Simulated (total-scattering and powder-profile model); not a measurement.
# When intensities mislead: texture in KMnF₃

KMnF₃ (space group Imma, No. 74), a = 5.893 Å, b = 8.320 Å and c = 5.930 Å (computed by DFT). The lines were simulated for X-rays of 0.8266 Å, once for crystallites that point in all directions alike and once for a sample with a preferred orientation. Lines that stand closer than their width are drawn as one, and each pattern is scaled to its own strongest.

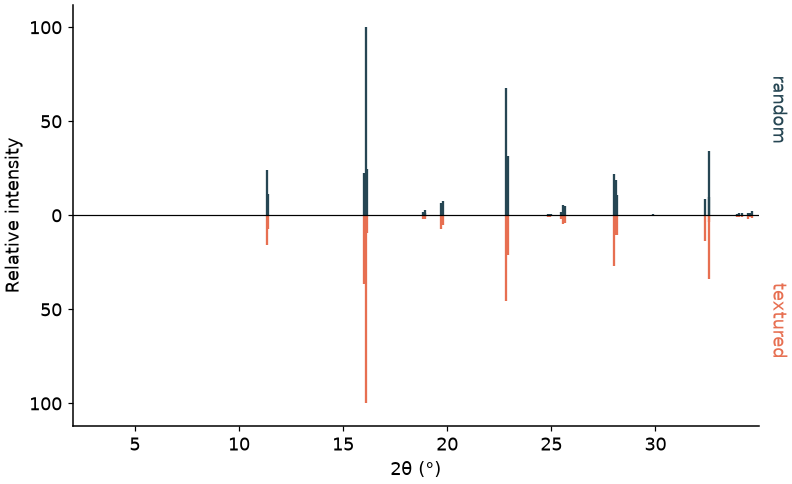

(202) at 22.8° changes most, from 68 % to 45 % of the strongest peak. The texture follows the March–Dollase function with parameter 1.5, over 1: crystallites lie mostly with (110) planes standing on the sample's surface, as needles do, and reflections of planes near to (110) lose. All lines stay in place. Only the intensities mislead, for instance when they are used to find atomic positions or phase fractions. The structure is taken as given: this run doesn't tell whether it is the form that the compound takes at room conditions.
